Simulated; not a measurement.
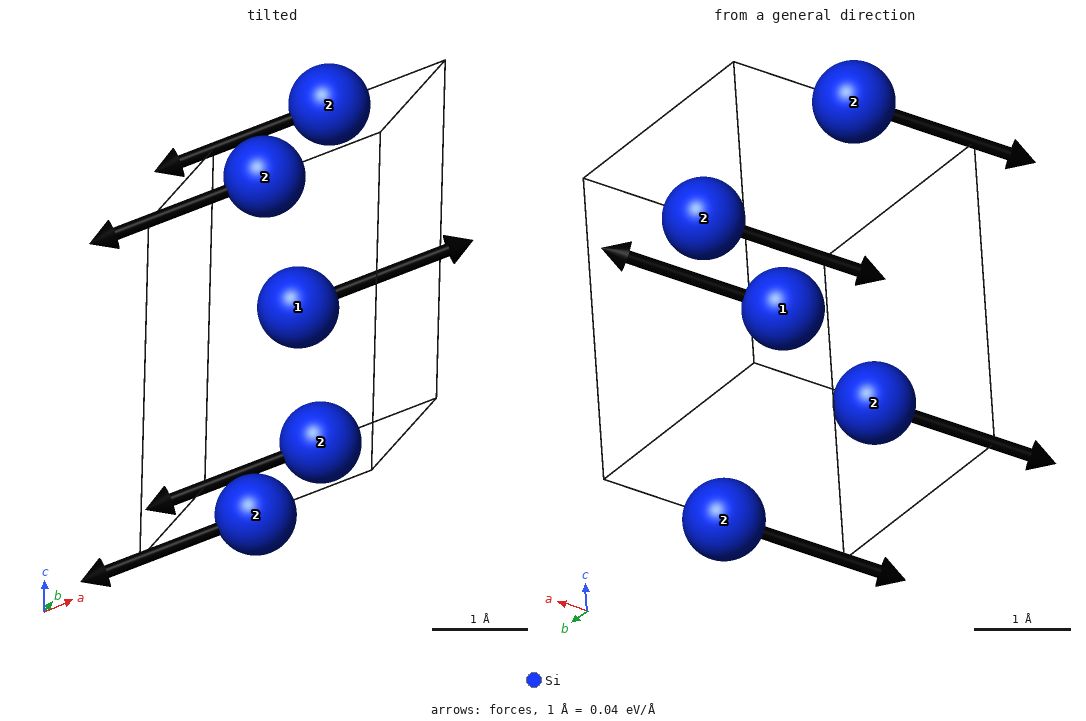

We look at a spheres-only model of the crystal slightly off an axis and from a general direction. One cell (the run's own, in a reduced setting) is outlined, and atoms on its boundary appear in each equivalent place. The arrows are the computed forces on the atoms.

System: Si. Level of theory and settings: DFT PBE, scalar-relativistic, plane waves, PAW, a cutoff energy of 420 eV, k-points about 0.14 Å⁻¹ apart, Gaussian smearing of 0.15 eV, no spin polarisation.

Could this be the end point of a relaxation?

No. The atoms still feel forces of up to about 0.064 eV/Å, above a usual threshold of 0.01 to 0.03 eV/Å.

Which atom is furthest from force balance?

Si1 and Si2, about 0.064 eV/Å.

It derives from a structure listed in the Materials Project. The cell was then strained or its atoms displaced on purpose. An electronic-structure calculation with the program was run on it.

The PBE single point behind this (2 atoms in its input) took 38 s of wall time on one thread of AMD EPYC (Zen 3), with a peak memory of 0.6 GiB. The host was shared, and the program was a development build.
